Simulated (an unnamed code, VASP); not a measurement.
## Ga27As26C: VASP beside the unnamed code

Wanted: the spread between two codes on one cell, functional and k mesh. The structure shown is the end of the VASP relaxation below.

Main program and level: unnamed code; plane waves, with VASP 6.6.1 beside it; single point at PBEsol.

## (1) The starting structure

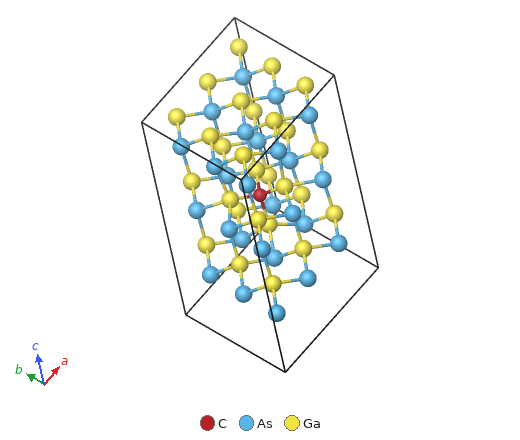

The cell as given, slightly off an axis (carbon red, arsenic blue, gallium yellow).

The cell holds 54 atoms: 1 C, 26 As and 27 Ga. Cell: a = 12.054 Å, b = 12.054 Å, c = 12.054 Å, α = 60.0°, β = 60.0°, γ = 60.0°. It derives from GaAs. Nearest the centre at fractional (0.250, 0.250, 0.250): C1 at 0.01 Å, Ga41 at 2.07 Å, Ga38 at 2.07 Å, Ga40 at 2.07 Å, Ga32 at 2.08 Å, As10 at 3.94 Å, As12 at 3.94 Å, As22 at 3.94 Å. The cell carries charge −1.

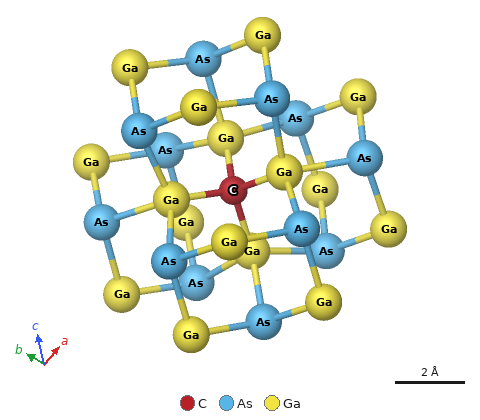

The atoms within 5 Å of the centre.

## (2) VASP: relaxation, PBEsol

This run makes the geometry at which the two programs are then compared.

Lines of VASP's logs that name or quote its potential files are left out.

File INCAR:

```
SYSTEM = Ga27As26C
PREC = Normal
ENCUT = 400
EDIFF = 1E-05
NELM = 120
ISMEAR = 0
SIGMA = 0.05
LREAL = Auto
ALGO = Fast
GGA = PS
NELECT = 216
NBANDS = 152
LORBIT = 11
LWAVE = True
LCHARG = .FALSE.
KPAR = 4
NCORE = 2
IBRION = 2
NSW = 50
ISIF = 2
EDIFFG = -0.03
POTIM = 0.4
MAXMIX = 40
ISYM = 0
```

File POSCAR:

```
Ga27As26C
1.0
    0.0000000000      8.5233765495      8.5233765495
    8.5233765495      0.0000000000      8.5233765495
    8.5233765495      8.5233765495      0.0000000000
C As Ga
1 26 27
Direct
    0.2514192800      0.2497437700      0.2514725900
    0.2500000000      0.2500000000      0.5833333300
    0.2500000000      0.2500000000      0.9166666700
    0.2500000000      0.5833333300      0.2500000000
    0.2500000000      0.5833333300      0.5833333300
    0.2500000000      0.5833333300      0.9166666700
    0.2500000000      0.9166666700      0.2500000000
    0.2500000000      0.9166666700      0.5833333300
    0.2500000000      0.9166666700      0.9166666700
    0.5833333300      0.2500000000      0.2500000000
    0.5833333300      0.2500000000      0.5833333300
    0.5833333300      0.2500000000      0.9166666700
    0.5833333300      0.5833333300      0.2500000000
    0.5833333300      0.5833333300      0.5833333300
    0.5833333300      0.5833333300      0.9166666700
    0.5833333300      0.9166666700      0.2500000000
    0.5833333300      0.9166666700      0.5833333300
    0.5833333300      0.9166666700      0.9166666700
    0.9166666700      0.2500000000      0.2500000000
    0.9166666700      0.2500000000      0.5833333300
    0.9166666700      0.2500000000      0.9166666700
    0.9166666700      0.5833333300      0.2500000000
    0.9166666700      0.5833333300      0.5833333300
    0.9166666700      0.5833333300      0.9166666700
    0.9166666700      0.9166666700      0.2500000000
    0.9166666700      0.9166666700      0.5833333300
    0.9166666700      0.9166666700      0.9166666700
    0.0000000000      0.0000000000      0.0000000000
    0.0000000000      0.0000000000      0.3333333300
    0.0000000000      0.0000000000      0.6666666700
    0.0000000000      0.3333333300      0.0000000000
    0.9983523000      0.3270586300      0.3386969600
    0.0000000000      0.3333333300      0.6666666700
    0.0000000000      0.6666666700      0.0000000000
    0.0000000000      0.6666666700      0.3333333300
    0.0000000000      0.6666666700      0.6666666700
    0.3333333300      0.0000000000      0.0000000000
    0.3342422600      0.0020903900      0.3317506900
    0.3333333300      0.0000000000      0.6666666700
    0.3318593700      0.3371510500      0.9978350300
    0.3236279300      0.3343582700      0.3376722500
    0.3333333300      0.3333333300      0.6666666700
    0.3333333300      0.6666666700      0.0000000000
    0.3333333300      0.6666666700      0.3333333300
    0.3333333300      0.6666666700      0.6666666700
    0.6666666700      0.0000000000      0.0000000000
    0.6666666700      0.0000000000      0.3333333300
    0.6666666700      0.0000000000      0.6666666700
    0.6666666700      0.3333333300      0.0000000000
    0.6666666700      0.3333333300      0.3333333300
    0.6666666700      0.3333333300      0.6666666700
    0.6666666700      0.6666666700      0.0000000000
    0.6666666700      0.6666666700      0.3333333300
    0.6666666700      0.6666666700      0.6666666700
```

File KPOINTS:

```
Automatic mesh
0
Gamma
2 2 2
0 0 0
```

The projector-augmented-wave data sets are C, As and Ga (PBE family, release 64).

The run is started by

```bash
$ mpirun -np 8 vasp_std
```

Numbers of over 12 decimals in the logs are rounded to 6 here.

The log of the run:

```text
[banner, memory and clock lines left out]
running    8 mpi-ranks, on    1 nodes
[...]
|                                                                             |
|               ----> ADVICE to this user running VASP <----                  |
|                                                                             |
|     You enforced a specific xc type in the INCAR file but a different       |
|     [... a line on the potential file left out ...]
|     I HOPE YOU KNOW WHAT YOU ARE DOING!                                     |
|                                                                             |

 LDA part: xc-table for (Slater+PW92), standard interpolation
 POSCAR, INCAR and KPOINTS ok, starting setup
[...]
entering main loop
       N       E                     dE             d eps       ncg     rms          rms(c)
DAV:   1     0.749182162488E+03    0.74918E+03   -0.68795E+04  2432   0.949E+02
DAV:   2    -0.166597314201E+03   -0.91578E+03   -0.87161E+03  2952   0.164E+02
[...]
RMM:  14    -0.241300465122E+03    0.45884E-05   -0.13497E-04  2279   0.170E-02    0.460E-03
RMM:  15    -0.241300467486E+03   -0.23639E-05   -0.27793E-05  1711   0.774E-03
   1 F= -.24130047E+03 E0= -.24129726E+03  d E =-.241300E+03
[... from here on, the cycles between the ionic steps are left out ...]
   2 F= -.24233421E+03 E0= -.24233418E+03  d E =-.103374E+01
   3 F= -.24334609E+03 E0= -.24334608E+03  d E =-.204563E+01
   4 F= -.24336502E+03 E0= -.24336498E+03  d E =-.206455E+01
   5 F= -.24370419E+03 E0= -.24370412E+03  d E =-.339166E+00
   6 F= -.24372446E+03 E0= -.24372438E+03  d E =-.359440E+00
   7 F= -.24381519E+03 E0= -.24381516E+03  d E =-.907313E-01
   8 F= -.24381790E+03 E0= -.24381788E+03  d E =-.934455E-01
   9 F= -.24382728E+03 E0= -.24382724E+03  d E =-.937905E-02
  10 F= -.24382830E+03 E0= -.24382825E+03  d E =-.103947E-01
  11 F= -.24382955E+03 E0= -.24382949E+03  d E =-.125336E-02
  12 F= -.24382961E+03 E0= -.24382955E+03  d E =-.131027E-02
  13 F= -.24383021E+03 E0= -.24383015E+03  d E =-.596369E-03
 trial-energy change:   -0.000596  1 .order   -0.000580   -0.000967   -0.000194
 step:   2.2978(harm=  2.2978)  dis= 0.00304  next Energy=  -243.830214 (dE=-0.605E-03)
 reached required accuracy - stopping structural energy minimisation
 writing wavefunctions
```

Parts of OUTCAR (step 2):

```text
  Total       -3.7952100     -3.7906286     -3.7967323     -0.0226928      0.0187000      0.0365240
  in kB       -4.9099987     -4.9040716     -4.9119681     -0.0293585      0.0241928      0.0472524
  external PRESSURE =      -4.9086795 kB  Pullay stress =       0.0000000 kB

 POSITION                                       TOTAL-FORCE (eV/Angst)
 -----------------------------------------------------------------------------------
      4.26319      4.25642      4.25748         0.006461      0.002748     -0.004823
      7.05504      7.05175      4.28142        -0.001198     -0.002302      0.002454
      9.99630      9.99450      4.28595        -0.003050     -0.002785     -0.001667
      7.05324      4.28473      7.04998         0.002639     -0.000350      0.004931
      9.94472      7.10252      7.10232         0.000504     -0.000716     -0.000170
     12.76364      9.99378      7.05283        -0.002216      0.001357     -0.002917
      9.99595      4.28645      9.99516        -0.004267     -0.000137     -0.005989
     12.76145      7.05122      9.99589         0.001481      0.002355     -0.004459
     15.62636      9.94762      9.94594         0.006026     -0.003797     -0.003775
      4.29217      7.04595      7.04424        -0.005238      0.008096      0.011896
      7.10275      9.94349      7.10267         0.000779      0.000228     -0.005272
      9.99714     12.75968      7.04973        -0.003895      0.001486      0.003741
      7.10205      7.10241      9.94347         0.001928     -0.000653     -0.002287
      9.94449      9.94413      9.94342         0.002624     -0.000848      0.001097
[...]
-----------------------------------------------------------------------------------
    total drift:                               -0.030488      0.006944      0.028081

  FREE ENERGIE OF THE ION-ELECTRON SYSTEM (eV)
  ---------------------------------------------------
  free  energy   TOTEN  =      -243.8302057112 eV

  energy  without entropy=     -243.8300863703  energy(sigma->0) =     -243.83014604

 reached required accuracy - stopping structural energy minimisation

[... 2 further parts left out ...]
```

(Part 1 of 2 ends here.)

[Lines on the potential files, build, host, timing and source positions are cut from VASP's logs without a mark.]

[Logs are printed without paths, hosts, clocks, repeated set-up lines and the standing remarks that a program may print on its own settings, such as how far it seeks lower states.]

[Hosts, paths, dates, database ids (printed as entryN), source tags and the programs' standing remarks are cut or masked in the printed files.]
